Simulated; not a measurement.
# La2NiO4: checking a spin model with pencil and paper

The couplings of La2NiO4 come from one DFT run. What ordering temperature do they give in mean field, and can the program's values be reproduced by hand?

Method: PBEsol with U = 3.6 eV on Ni d; plane-wave spin-polarised DFT, collinear, default PAW files, exchange couplings from one run's states.

In doubt: couplings from runs with rigid moments are approximate, which bears on exchange couplings and what follows from them.

## (1) Set-up

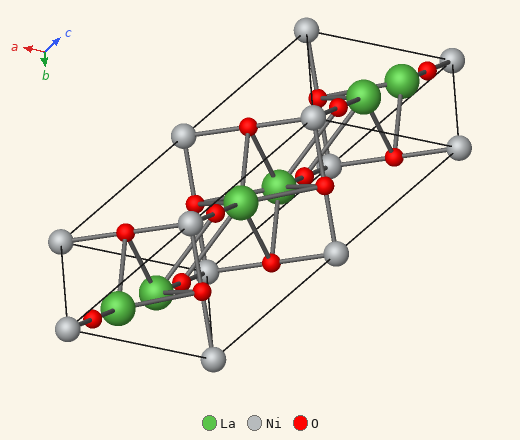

The starting structure, seen from a free direction (lanthanum green, nickel light grey, oxygen red). Some periodic images of atoms are drawn too.

## (2) The couplings

input.yaml

```yaml
crystal:
  lattice:
    - [-1.938, 1.938, 6.3415]
    - [1.938, -1.938, 6.3415]
    - [3.876, 3.876, -12.683]
  atoms:
    - { symbol: La, position: [0.3625, 0.3625, 0.0] }
    - { symbol: La, position: [0.3625, 0.3625, 0.5] }
    - { symbol: La, position: [0.6375, 0.6375, 0.0] }
    - { symbol: La, position: [0.6375, 0.6375, 0.5] }
    - { symbol: Ni, position: [0.0, 0.0, 0.0], spin: 1.5 }
    - { symbol: Ni, position: [0.0, 0.0, 0.5], spin: -1.5 }
    - { symbol: O, position: [0.5, 0.0, 0.25] }
    - { symbol: O, position: [0.5, 0.0, 0.75] }
    - { symbol: O, position: [0.0, 0.5, 0.25] }
    - { symbol: O, position: [0.0, 0.5, 0.75] }
    - { symbol: O, position: [0.1797, 0.1797, 0.0] }
    - { symbol: O, position: [0.1797, 0.1797, 0.5] }
    - { symbol: O, position: [0.8203, 0.8203, 0.0] }
    - { symbol: O, position: [0.8203, 0.8203, 0.5] }
magnetization:
  spin_polarized: true
kpoints:
  mp_grid: { grid: [10, 10, 5] }
  band_path:
    path:
      - [0.0, 0.0, 0.0]
      - [-0.5, -0.5, 1.0]
      - [-0.296697492, -0.703302508, 1.0]
      - [0.296697492, -0.296697492, 0.0]
      - [0.0, 0.0, 0.0]
      - [0.0, 0.0, -0.5]
      - [0.296697492, -0.296697492, -0.5]
    npoints: 11
hamiltonian:
  xc: pbesol
  hubbard:
    sites: [{ species: Ni, l: d, u_eff: 3.6, starting_ns: occupation_matrices }]
    projectors: ortho-atomic
scf:
  occupations: { method: fermi_dirac, width: 0.02 }
  lower_state_search: "off"
output:
  write_bands: true
  eigenstates:
    nscf_kmesh: { grid: [12, 12, 6] }
    top_band: c96
    exchange_couplings: { magnetic: [{ species: Ni }], moments: rigid }
checkpoint:
  read: ground.run
```

On the command line:

```console
> dft run input.yaml --threads 4 --pin off --max-ram 8192MiB --backend cpu --events-out ev --progress --plain --runs-dir out
```

Numbers of over 12 decimals in the logs are rounded to 6 here.

Log:

```text
[...]
k-point 1 ↑: bands = [... 60 lower, 11.2516, 11.2879, 11.6023, 11.8319, 14.3651, 14.4581, 15.1533, 15.2939, ... 12 higher]
  k-point 2 ↑: bands = [... 60 lower, 11.0502, 11.1957, 11.3958, 12.3550, 14.4495, 14.8202, 15.2275, 15.2772, ... 12 higher]
  k-point 92 ↓: bands = [... 60 lower, 11.0332, 11.2769, 11.6000, 12.3251, 14.5572, 14.6580, 15.1593, 15.1854, ... 12 higher]
Occupation matrices written to <dir>
[key lines of the parts left out:]
SCF converged after 18 iterations
Magnetization: 0.0000 μB (64.0000 up, 64.0000 down)
Free energy (F): -40756.531364 eV
Fermi energy:    12.944403 eV
```

Run time: 7.1 min. Hardware: 4 threads of Arm Neoverse V2, shared host; peak memory 4.5 GiB; 28 min of CPU time.

This run about the antiferromagnetic state, at rigid moments, gave the couplings below. The convention is E = −Σ J_ij e_i·e_j over ordered pairs of unit vectors, so every pair counts twice and J > 0 favours parallel moments. The Ni atoms that carry the moments see the same couplings, so one of them stands for all; s is +1 for neighbours whose moment is parallel in this state and −1 for opposed ones.

| distance (Å) | neighbours z | s | J (meV) |
| --- | --- | --- | --- |
| 3.88 | 4 | -1 | -17.4 |
| 5.48 | 4 | +1 | 0.802 |
| 6.91 | 4 | +1 | -0.022 |
| 6.91 | 4 | -1 | -0.022 |
| 7.75 | 4 | +1 | 0.476 |

Shells beyond 7.75 Å are left out: from this cut on the running sum stays, over the next shells, within 2.5 % of the sum out to 11.6 Å, so closeness to the program's value is partly built in; the exercise shows the formula.

## (3) The molecular field

Replace the neighbours of one spin by their thermal mean, ⟨e_j⟩ = s_j m ẑ. Since each pair enters the energy twice, the spin feels E = −h e_z with h = 2 J₀ m and J₀ = Σ z s J. A classical unit vector in this field has m = L(h/k_BT), and the Langevin function starts as L(x) ≈ x/3. A solution with m ≠ 0 first appears where 2 J₀/(3 k_BT) = 1.

| distance (Å) | z × s × J | term (meV) | running J₀ (meV) | 2 J₀/3k_B (K) |
| --- | --- | --- | --- | --- |
| 3.88 | 4 × (-1) × (-17.4) | 69.6 | 69.6 | 538 |
| 5.48 | 4 × (+1) × (0.802) | 3.21 | 72.8 | 563 |
| 6.91 | 4 × (+1) × (-0.022) | -0.088 | 72.7 | 563 |
| 6.91 | 4 × (-1) × (-0.022) | 0.088 | 72.8 | 563 |
| 7.75 | 4 × (+1) × (0.476) | 1.90 | 74.7 | 578 |

With k_B = 0.08617 meV/K: T = 2 × 74.71 / (3 × 0.08617) = 578 K. The program, summing all shells, gives 583 K.

## (4) Energies of other orders

The energy of a collinear order is −Σ z s J a spin, with the signs s of that order. Summed by program over every pair out to 11.6 Å, against the free energies of self-consistent runs at a smearing of 0.02 eV (meV a magnetic atom, above «antiferro q=(0,0,1/2) +−»; q in fractions of the reciprocal vectors of the smallest cell):

| typed order | from the couplings | self-consistent | largest moment (μB) |
| --- | --- | --- | --- |
| antiferro q=(0,1/2,0) +− | 76.6 | 90.9 | 1.52 |
| ferro + | 141 | 204 | 1.58 |

## (5) Summary of results

```yaml
j0_from_the_table: 74.7 meV
mean_field_temperature_by_hand: 578 K
mean_field_temperature_of_the_program: 583 K
```

In words: The table gives J₀ = 74.7 meV and a mean-field temperature of 578 K, 0.92 % from the program's value. Summed by distance, the neighbours at 3.88 Å support the order most, with 69.6 meV. The couplings miss the energies of the other orders by up to 31 %; leaving out the last 1 Å of pairs moves the sums by up to 0.174 meV. Mean field leaves out fluctuations and overshoots; the program gave no Tyablikov temperature for this state.

**Limits.** This exercise is set only for crystals whose listed pairs give the program's mean-field value within 4 %, so that agreement is no test of the method. Temperatures are for classical spins of fixed length. Couplings at rigid moments can miss size and sign. The cell is a database entry; whether it is the phase that this substance takes at low temperature was not checked, so the results belong to this structure alone. Left out of this account: 4 Monte Carlo runs that failed a check (kept pairs that miss the full mean field or do not join the spins in all directions, a cold end out of equilibrium, or a doubtful anisotropy). The program's own search for lower states was off in the run that this rests on.

[Logs and program files are shortened in this print: banners, set-up blocks, solver, clock and traceback lines can be left out without a mark of their own.]

[Logs are printed without paths, hosts, clocks, repeated set-up lines and the standing remarks that a program may print on its own settings, such as how far it seeks lower states.]

[Hosts, paths, dates, database ids (printed as entryN), source tags and the programs' standing remarks are cut or masked in the printed files.]

[Where a cell is said to come from a database of computed structures, the database is the Materials Project.]
